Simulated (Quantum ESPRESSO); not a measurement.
# Magnetic state of NaFeO2 from several starts, part 2 of 2

Does NaFeO2 prefer parallel or opposed moments?

Quantum ESPRESSO 7.5; LDA with U = 4.5 eV on Fe d (ortho-atomic projectors); plane waves with GBRV 1.5 LDA potentials, no spin-orbit coupling.

So far, absolute magnetization (μB): step 2 (start 1: ferro +) 5.00.

### 3. Run 2 (antiferro q=(1/2,1/2,1/2) +−)

The cell is doubled to 8 atoms to hold this order. The wavevector q is in fractions of the reciprocal vectors of the crystal's primitive cell, as the cells of these inputs are built from it; moments change sign between cells as cos(2π q·R).

File pw.in:

```
&CONTROL
  calculation = 'scf'
  prefix = 'pwscf'
  outdir = './tmp'
  pseudo_dir = './pseudo'
  disk_io = 'nowf'
/
&SYSTEM
  ibrav = 0
  nat = 8
  ntyp = 4
  ecutwfc = 40
  ecutrho = 280
  nbnd = 49
  occupations = 'smearing'
  smearing = 'fd'
  degauss = 0.00367493
  nspin = 2
  starting_magnetization(1) = 0
  starting_magnetization(2) = 0.25
  starting_magnetization(3) = -0.25
  starting_magnetization(4) = 0
/
&ELECTRONS
  conv_thr = 1.6d-08
  electron_maxstep = 150
  mixing_beta = 0.3
/
ATOMIC_SPECIES
Na     22.9898 na_lda_v1.5.uspp.F.UPF
Fe1    55.8450 fe_lda_v1.5.uspp.F.UPF
Fe2    55.8450 fe_lda_v1.5.uspp.F.UPF
O      15.9990 o_lda_v1.2.uspp.F.UPF
CELL_PARAMETERS angstrom
   3.0180059892    1.7424465702   10.6741094340
   0.0000000000    1.7424465702   10.6741094340
   1.5090029946   -0.8712232851   10.6741094340
ATOMIC_POSITIONS crystal
Na      0.0000000000    0.0000000000    0.0000000000
Na      0.5000000000    0.0000000000    0.0000000000
Fe1     0.7500000000    0.5000000000    0.5000000000
Fe2     0.2500000000    0.5000000000    0.5000000000
O       0.6174305800    0.7651388400    0.7651388400
O       0.1174305800    0.7651388400    0.7651388400
O       0.8825694200    0.2348611600    0.2348611600
O       0.3825694200    0.2348611600    0.2348611600
K_POINTS automatic
4 8 8 0 0 0
HUBBARD {ortho-atomic}
U Fe1-3d 4.5000
U Fe2-3d 4.5000
```

Launch:

```console
> OMP_NUM_THREADS=1 mpirun -n 4 pw.x -nk 4 -in pw.in > pw.out
```

What it wrote:

```text
[banner, memory and clock lines left out]
Program PWSCF v.7.5 starts

     Message from routine setup:
     using ibrav=0 with symmetry is DISCOURAGED, use correct ibrav instead

     bravais-lattice index     =            0
     lattice parameter (alat)  =      21.2189  a.u.
     unit-cell volume          =     568.1972 (a.u.)^3
     number of atoms/cell      =            8
     number of atomic types    =            4
     number of electrons       =        74.00
     number of Kohn-Sham states=           49
     kinetic-energy cutoff     =      40.0000  Ry
     charge density cutoff     =     280.0000  Ry
     scf convergence threshold =      1.6E-08
     mixing beta               =       0.3000
     number of iterations used =            8  plain     mixing
     Exchange-correlation= SLA  PZ   NOGX NOGC
                           (   1   1   0   0   0   0   0)
     Hubbard projectors: ortho-atomic
     Hubbard parameters of DFT+U (Dudarev formulation) in eV:
     U(Fe1-3d) =  4.5000
     U(Fe2-3d) =  4.5000

     Internal variables: lda_plus_u =T, lda_plus_u_kind = 0

     Internal variables: orbital_resolved =F, hub_pot_fix =F, apply_U = F

     celldm(1)=  21.218948  celldm(2)=   0.000000  celldm(3)=   0.000000
     celldm(4)=   0.000000  celldm(5)=   0.000000  celldm(6)=   0.000000

     crystal axes: (cart. coord. in units of alat)
               a(1) = (   0.268779   0.155180   0.950619 )
               a(2) = (   0.000000   0.155180   0.950619 )
               a(3) = (   0.134389  -0.077590   0.950619 )

     reciprocal axes: (cart. coord. in units 2 pi/alat)
               b(1) = (  3.720531  2.148049 -0.350649 )
               b(2) = ( -3.720531  2.148049  0.701297 )
               b(3) = (  0.000000 -4.296099  0.701297 )

     PseudoPot. # 1 for Na read from file:
     na_lda_v1.5.uspp.F.UPF
     Pseudo is Ultrasoft, Zval =  9.0

     PseudoPot. # 2 for Fe read from file:
     fe_lda_v1.5.uspp.F.UPF
     Pseudo is Ultrasoft + core correction, Zval = 16.0

     PseudoPot. # 3 for Fe read from file:
     fe_lda_v1.5.uspp.F.UPF
     Pseudo is Ultrasoft + core correction, Zval = 16.0

     PseudoPot. # 4 for O  read from file:
     o_lda_v1.2.uspp.F.UPF
     Pseudo is Ultrasoft + core correction, Zval =  6.0

     atomic species   valence    mass     pseudopotential
     Na                9.00    22.98980     Na( 1.00)
     Fe1              16.00    55.84500     Fe( 1.00)
     Fe2              16.00    55.84500     Fe( 1.00)
     O                 6.00    15.99900     O ( 1.00)

     Starting magnetic structure
     atomic species   magnetization
     Na              0.000
     Fe1             0.250
     Fe2            -0.250
     O               0.000

     12 Sym. Ops., with inversion, found ( 6 have fractional translation)

   Cartesian axes

     site n.     atom                  positions (alat units)
         1        Na     tau(   1) = (   0.0000000   0.0000000   0.0000000  )
         2        Na     tau(   2) = (   0.1343894   0.0775898   0.4753097  )
         3        Fe1    tau(   3) = (   0.2687789   0.1551796   1.6635839  )
         4        Fe2    tau(   4) = (   0.1343894   0.0775898   1.1882742  )
         5        O      tau(   5) = (   0.2687789   0.1551796   2.0416531  )
         6        O      tau(   6) = (   0.1343894   0.0775898   1.5663434  )
         7        O      tau(   7) = (   0.2687789   0.1551796   1.2855148  )
         8        O      tau(   8) = (   0.1343894   0.0775898   0.8102051  )

     number of k points=    35  Fermi-Dirac smearing, width (Ry)=  0.0037
                       cart. coord. in units 2pi/alat
        k(    1) = (   0.0000000   0.0000000   0.0000000), wk =   0.0039062
        k(    2) = (   0.0000000  -0.5370123   0.0876621), wk =   0.0234375
        k(    3) = (   0.0000000  -1.0740247   0.1753243), wk =   0.0234375
        k(    4) = (   0.0000000  -1.6110370   0.2629864), wk =   0.0234375
        k(    5) = (   0.0000000   2.1480494  -0.3506486), wk =   0.0117188
        [... 30 further k-points ...]

     Dense  grid:    44957 G-vectors     FFT dimensions: ( 120, 120, 120)

     Smooth grid:    19467 G-vectors     FFT dimensions: (  90,  90,  90)

     Check: negative core charge=   -0.000029
     Generating pointlists ...
     new r_m :   0.0863 (alat units)  1.8318 (a.u.) for type    1
     new r_m :   0.0755 (alat units)  1.6029 (a.u.) for type    2
     new r_m :   0.0755 (alat units)  1.6029 (a.u.) for type    3
     new r_m :   0.0755 (alat units)  1.6029 (a.u.) for type    4

     Initial potential from superposition of free atoms

     starting charge      71.9889, renormalised to      74.0000

     STARTING HUBBARD OCCUPATIONS:

     =================== HUBBARD OCCUPATIONS ===================
     ------------------------ ATOM    3 ------------------------
     Tr[ns(  3)] (up, down, total) =   5.00000  0.00000  5.00000
     Atomic magnetic moment for atom   3 =   5.00000
     [... lines left out ...]
     ------------------------ ATOM    4 ------------------------
     Tr[ns(  4)] (up, down, total) =   0.00000  5.00000  5.00000
     Atomic magnetic moment for atom   4 =  -5.00000
     [... lines left out ...]
     Number of occupied Hubbard levels =   10.0000

     Atomic wfc used for Hubbard projectors are orthogonalized

     Starting wfcs are   52 randomized atomic wfcs

     Self-consistent Calculation

     iteration #  1     ecut=    40.00 Ry     beta= 0.30
     Davidson diagonalization with overlap
     ethr =  1.00E-02,  avg # of iterations =  3.6

     =================== HUBBARD OCCUPATIONS ===================
     ------------------------ ATOM    3 ------------------------
     Tr[ns(  3)] (up, down, total) =   4.96687  0.35177  5.31864
     Atomic magnetic moment for atom   3 =   4.61510
     [... lines left out ...]
     ------------------------ ATOM    4 ------------------------
     Tr[ns(  4)] (up, down, total) =   0.35176  4.96687  5.31863
     Atomic magnetic moment for atom   4 =  -4.61510
     [... lines left out ...]
     Number of occupied Hubbard levels =   10.6373

     total energy              =    -819.69402565 Ry
     estimated scf accuracy    <       1.84987679 Ry

     total magnetization       =    -0.00 Bohr mag/cell
     absolute magnetization    =     9.99 Bohr mag/cell

     iteration #  2     ecut=    40.00 Ry     beta= 0.30
     Davidson diagonalization with overlap
     ethr =  2.50E-03,  avg # of iterations =  2.0

     total energy              =    -819.96736620 Ry
     estimated scf accuracy    <       0.36666703 Ry

     total magnetization       =    -0.00 Bohr mag/cell
     absolute magnetization    =     9.95 Bohr mag/cell

     [... further iterations left out ...]

     iteration # 11     ecut=    40.00 Ry     beta= 0.30
     Davidson diagonalization with overlap
     ethr =  4.48E-10,  avg # of iterations =  2.0

     total energy              =    -820.01095011 Ry
     estimated scf accuracy    <       0.00000004 Ry

     total magnetization       =     0.00 Bohr mag/cell
     absolute magnetization    =     9.98 Bohr mag/cell

     iteration # 12     ecut=    40.00 Ry     beta= 0.30
     Davidson diagonalization with overlap
     ethr =  5.81E-11,  avg # of iterations =  2.2

     Magnetic moment per site  (integrated on atomic sphere of radius R)
     atom   1 (R=0.086)  charge=  8.0049  magn=  0.0000
     atom   2 (R=0.086)  charge=  8.0049  magn=  0.0000
     atom   3 (R=0.076)  charge= 13.1259  magn=  3.9775
     atom   4 (R=0.076)  charge= 13.1259  magn= -3.9775
     atom   5 (R=0.076)  charge=  5.5985  magn= -0.3170
     atom   6 (R=0.076)  charge=  5.5985  magn=  0.3170
     atom   7 (R=0.076)  charge=  5.5985  magn= -0.3170
     atom   8 (R=0.076)  charge=  5.5985  magn=  0.3170

     End of self-consistent calculation

     =================== HUBBARD OCCUPATIONS ===================
     ------------------------ ATOM    3 ------------------------
     Tr[ns(  3)] (up, down, total) =   4.98373  0.74360  5.72732
     Atomic magnetic moment for atom   3 =   4.24013
     [... lines left out ...]
     ------------------------ ATOM    4 ------------------------
     Tr[ns(  4)] (up, down, total) =   0.74359  4.98373  5.72732
     Atomic magnetic moment for atom   4 =  -4.24014
     [... lines left out ...]
     Number of occupied Hubbard levels =   11.4546

     [... lines left out ...]
     the Fermi energy is     9.1366 ev

!    total energy              =    -820.01095013 Ry
     estimated scf accuracy    <          3.1E-09 Ry
     smearing contrib. (-TS)   =      -0.00000000 Ry
     internal energy E=F+TS    =    -820.01095013 Ry

     The total energy is F=E-TS. E is the sum of the following terms:
     one-electron contribution =    -484.89076021 Ry
     hartree contribution      =     274.41422033 Ry
     xc contribution           =    -114.57405318 Ry
     ewald contribution        =    -495.16014260 Ry
     Hubbard energy            =       0.19978553 Ry

     total magnetization       =    -0.00 Bohr mag/cell
     absolute magnetization    =     9.98 Bohr mag/cell

     convergence has been achieved in  12 iterations
```

Wall time 6.5 min (4 MPI ranks of Arm Neoverse V2, shared host); peak memory 1.2 GiB.

Spin moment in the atom's sphere by atom:

```tsv
atom	spin moment in the atom's sphere (μB)
Na1	0.00
Na2	0.00
Fe3	3.98
Fe4	-3.98
O5	-0.32
O6	0.32
O7	-0.32
O8	0.32
```

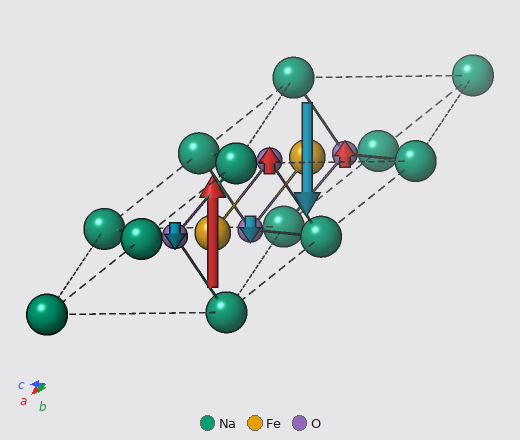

Spin moment in the atom's sphere as arrows, the longest 3.98 μB. Up and down stand for the sign. Arrows give size and sign along the axis of quantisation, drawn up and down the page. Each arrow also spans its atom, so small moments look longer than they are. The two directions have two colours. Bonds to atoms that aren't drawn are left out. Some periodic images of atoms are drawn too.

This step gave:

| Property | Result |
| --- | --- |
| smearing term TS | 5.38e-8 eV |
| magnetization | 0 μB |
| absolute magnetization | 9.976 μB |
| final state | antiferromagnetic |

### 4. Run 3, typed as antiferro q=(0,1/2,1/2) +−

The cell is doubled to 8 atoms to hold this order.

File pw.in:

```
&CONTROL
  calculation = 'scf'
  prefix = 'pwscf'
  outdir = './tmp'
  pseudo_dir = './pseudo'
  disk_io = 'nowf'
/
&SYSTEM
  ibrav = 0
  nat = 8
  ntyp = 4
  ecutwfc = 40
  ecutrho = 280
  nbnd = 49
  occupations = 'smearing'
  smearing = 'fd'
  degauss = 0.00367493
  nspin = 2
  starting_magnetization(1) = 0
  starting_magnetization(2) = 0.25
  starting_magnetization(3) = -0.25
  starting_magnetization(4) = 0
/
&ELECTRONS
  conv_thr = 1.6d-08
  electron_maxstep = 150
  mixing_beta = 0.3
/
ATOMIC_SPECIES
Na     22.9898 na_lda_v1.5.uspp.F.UPF
Fe1    55.8450 fe_lda_v1.5.uspp.F.UPF
Fe2    55.8450 fe_lda_v1.5.uspp.F.UPF
O      15.9990 o_lda_v1.2.uspp.F.UPF
CELL_PARAMETERS angstrom
   1.5090029946    0.8712232851    5.3370547170
  -3.0180059892    1.7424465702   10.6741094340
  -1.5090029946   -0.8712232851   10.6741094340
ATOMIC_POSITIONS crystal
Na      0.0000000000    0.0000000000    0.0000000000
Na      0.0000000000    0.5000000000    0.0000000000
Fe1     0.5000000000    0.0000000000    0.5000000000
Fe2     0.5000000000    0.5000000000    0.5000000000
O       0.7651388400    0.0000000000    0.7651388400
O       0.7651388400    0.5000000000    0.7651388400
O       0.2348611600    0.0000000000    0.2348611600
O       0.2348611600    0.5000000000    0.2348611600
K_POINTS automatic
8 4 8 0 0 0
HUBBARD {ortho-atomic}
U Fe1-3d 4.5000
U Fe2-3d 4.5000
```

What it wrote:

```text
     [... lines left out ...]
Program PWSCF v.7.5 starts
     [... lines left out ...]
     number of atoms/cell      =            8
     [... lines left out ...]
     number of electrons       =        74.00
     number of Kohn-Sham states=           49
     kinetic-energy cutoff     =      40.0000  Ry
     charge density cutoff     =     280.0000  Ry
     scf convergence threshold =      1.6E-08
     [... lines left out ...]
      4 Sym. Ops., with inversion, found
     [... lines left out ...]
     number of k points=    86  Fermi-Dirac smearing, width (Ry)=  0.0037
     [... lines left out ...]
     iteration # 13     ecut=    40.00 Ry     beta= 0.30
     [... lines left out ...]
     Magnetic moment per site  (integrated on atomic sphere of radius R)
     atom   1 (R=0.173)  charge=  8.0047  magn=  0.0075
     atom   2 (R=0.173)  charge=  8.0047  magn= -0.0075
     atom   3 (R=0.151)  charge= 13.1258  magn=  3.9605
     atom   4 (R=0.151)  charge= 13.1258  magn= -3.9605
     atom   5 (R=0.151)  charge=  5.5974  magn= -0.1025
     atom   6 (R=0.151)  charge=  5.5974  magn=  0.1025
     atom   7 (R=0.151)  charge=  5.5974  magn= -0.1025
     atom   8 (R=0.151)  charge=  5.5974  magn=  0.1025
     [... lines left out ...]
     Tr[ns(  3)] (up, down, total) =   4.97788  0.75084  5.72872
     [... lines left out ...]
     Tr[ns(  4)] (up, down, total) =   0.75084  4.97788  5.72872
     [... lines left out ...]
     the Fermi energy is     9.2061 ev
!    total energy              =    -820.01153963 Ry
     estimated scf accuracy    <          2.4E-09 Ry
     smearing contrib. (-TS)   =      -0.00000000 Ry
     [... lines left out ...]
     total magnetization       =    -0.00 Bohr mag/cell
     absolute magnetization    =     9.04 Bohr mag/cell
     convergence has been achieved in  13 iterations
```

Wall time 8.5 min (4 MPI ranks); peak memory 1.2 GiB; 34 min of CPU time.

Spin moment in the atom's sphere by atom:

```tsv
atom	spin moment in the atom's sphere (μB)
Na1	0.01
Na2	-0.01
Fe3	3.96
Fe4	-3.96
O5	-0.10
O6	0.10
O7	-0.10
O8	0.10
```

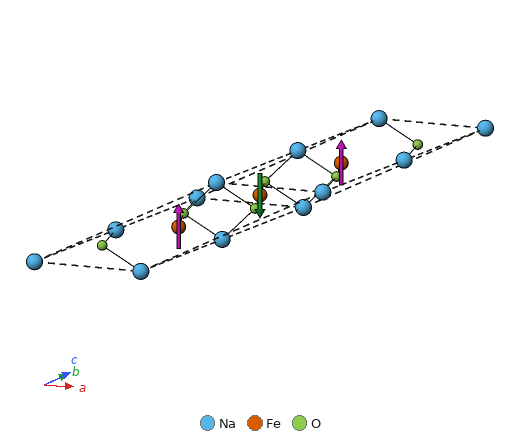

Spin moment in the atom's sphere as arrows, the longest 3.96 μB. Up and down stand for the sign. Arrows give size and sign along the axis of quantisation, drawn up and down the page. The two directions have two colours. Bonds to atoms that aren't drawn are left out. Some periodic images of atoms are drawn too.

Read from the output:

| Item | Value |
| --- | --- |
| smearing term TS | 7.19e-9 eV |
| magnetization | 0 μB |
| absolute magnetization | 9.039 μB |
| final state | antiferromagnetic |

### 5. The states side by side

An order is kept where moments of 0.15 μB or more survive with the typed signs; meshes match where a doubled cell samples the same k points as the first cell.

Orders:

```tsv
start	final state	typed order kept	energy over the lowest (meV a seeded atom)	largest site moment (μB)	net moment (μB a cell of the first run)	mesh matched	CPU time (s)
ferro +	ferromagnetic	yes	5.925	3.978	5	yes	207.9
antiferro q=(1/2,1/2,1/2) +-	antiferromagnetic	yes	4.01	3.977	0	yes	1562
antiferro q=(0,1/2,1/2) +-	antiferromagnetic	yes	0	3.96	0	yes	2044
```

### 6. A Heisenberg model

E = −Σ J e·e over ordered pairs of unit vectors, so each pair counts twice. As many shells are taken as there are differences of energy, so the couplings are solved for and no residual tests the model; further shells are folded in, and shells whose pairs keep their relative signs in all orders cancel and are not probed. Couplings from the energies:

```tsv
pair	distance (Å)	neighbours an atom	J (meV)
Fe-Fe	3.018	6	-0.5811
Fe-Fe	5.614	6	-0.1596
```

### 7. Occupations of the corrected shells in the lowest state

Occupations of the Hubbard shells:

```tsv
block	type	shell	spin	electrons	occupation numbers
3	Fe1	3d	up	4.978	0.994 0.995 0.996 0.996 0.996
3	Fe1	3d	down	0.7508	0.070 0.082 0.082 0.251 0.266
4	Fe2	3d	up	0.7508	0.070 0.082 0.082 0.251 0.266
4	Fe2	3d	down	4.978	0.994 0.995 0.996 0.996 0.996
```

### 8. What came out

```json
{
 "lowest state found": "antiferromagnetic (from antiferro q=(0,1/2,1/2) +-)",
 "largest site moment": "3.96 μB",
 "next state with moments": "antiferromagnetic, 4.01 meV a seeded atom higher",
 "J of the weightiest shell (Fe-Fe, 3.02 Å; E = −Σ J e·e, ordered pairs)": "-0.581 meV"
}
```

The largest moment changes by 0.45 % between the kept orders, as for well localised moments. This is the lowest of 3 collinear or spinless starts, no proof of the ground state.

[Logs and program files are shortened in this print: banners, set-up blocks, solver, clock and traceback lines can be left out without a mark of their own.]

[Logs are printed without paths, hosts, clocks, repeated set-up lines and the standing remarks that a program may print on its own settings, such as how far it seeks lower states.]

[Hosts, paths, dates, database ids (printed as entryN), source tags and the programs' standing remarks are cut or masked in the printed files.]

[Where a cell is said to come from a database of computed structures, the database is the Materials Project.]
